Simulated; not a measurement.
**ZrH (quartet): trial inputs and their diagnosis at distance Zr1–H2 = 1.451 Å**

2 inputs are run for ZrH (quartet) as typed; the log has to tell whether the result can be used and what must change.

Computed with an electronic-structure code, Gaussian basis. Level: the settings change from run to run.

38 further runs of the same task are left out: 21 for a known fault of the program, 9 that didn't finish, 8 set aside as unsound or not needed. Runs told in other sessions of the task aren't counted.

### Step 1. What is computed

The geometry derives from a PBE0/def2-TZVP stationary point (not a proven minimum). One bond is set to the value named and the two fragments are kept rigid. No spin-orbit coupling is included. Elements past krypton take def2 core potentials.

2 atoms, charge 0, spin multiplicity 4.

Atoms are counted from 1 here; the program's logs count them from 0.

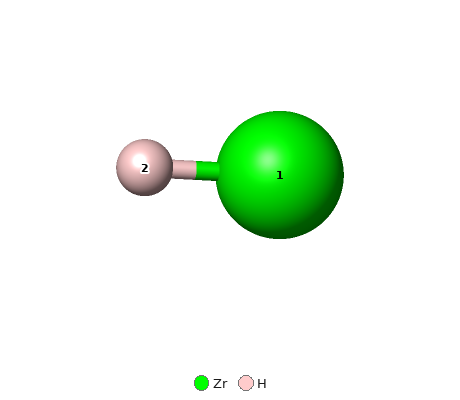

The geometry (zirconium green, hydrogen pink); atoms are numbered from 1 in the order of the file.

### Step 2. Input 1

The input, in.yaml:

```yaml
crystal:
  periodic: [false, false, false]
  atoms:
    - {symbol: Zr, position_ang: [0.000000, 0.000000, 0.000000]}
    - {symbol: H, position_ang: [0.000000, 0.000000, 1.451000]}
basis:
  gaussian: {orbitals: def2-TZVP}
magnetization: {spin_polarized: false, initial_magnetization: 3}
correlation: {method: fic_mrcisd_q, electrons: valence, active_space: {window: {electrons: 5, orbitals: 5}, states: [{multiplicity: 4, weights: [1, 1]}], root: 5}}
```

Launch:

```sh
$ dft run in.yaml --threads 1 --pin off --events-out ev --progress --plain --max-ram 2393MiB
```

What it wrote:

```text
Error: the active space averages no state 5, counted from zero
```

Run time: 0.03 s. Hardware: 1 thread of Arm Neoverse V1, shared host.

What is wrong: The run was refused. The root asked for lies beyond the states averaged. Fix: average more states or name a lower root.

### Step 3. Input 2

The input, in.yaml:

```yaml
crystal:
  periodic: [false, false, false]
  atoms:
    - {symbol: Zr, position_ang: [0.000000, 0.000000, 0.000000]}
    - {symbol: H, position_ang: [0.000000, 0.000000, 1.451000]}
basis:
  gaussian: {orbitals: def2-TZVP}
magnetization: {spin_polarized: false, initial_magnetization: 3}
correlation: {method: mp2, frozen_orbitals: {Zr: 20}}
accuracy: high
scf: {omitted_lower_state_checks: [cluster_reference]}
```

Launched as before.

What it wrote:

```text
Functional definition: HF
  name "HF"
  cite "Fock, Z. Phys. 61, 126 (1930) doi:10.1007/BF01340294"
  parent pbe
  exchange = exact_x
  correlation = 0
these checks for a lower state are left out or cut short: cluster_reference
Error: "frozen_orbitals" has no count for H
```

Wall time 0.03 s (1 thread of Arm Neoverse V1, shared host).

What is wrong: The run was refused. The frozen-orbital counts are incomplete or too large. Fix: leave frozen_orbitals out, or give each element a count that its core has.

### Step 4. Summary

```tsv
input	level	ended	cause	time
1	MRCISD+Q(5,5)/def2-TZVP	refused	the root asked for lies beyond the states averaged	0.03 s
2	MP2 on ROHF/def2-TZVP	refused	the frozen-orbital counts are incomplete or too large	0.03 s
```

2 refused.
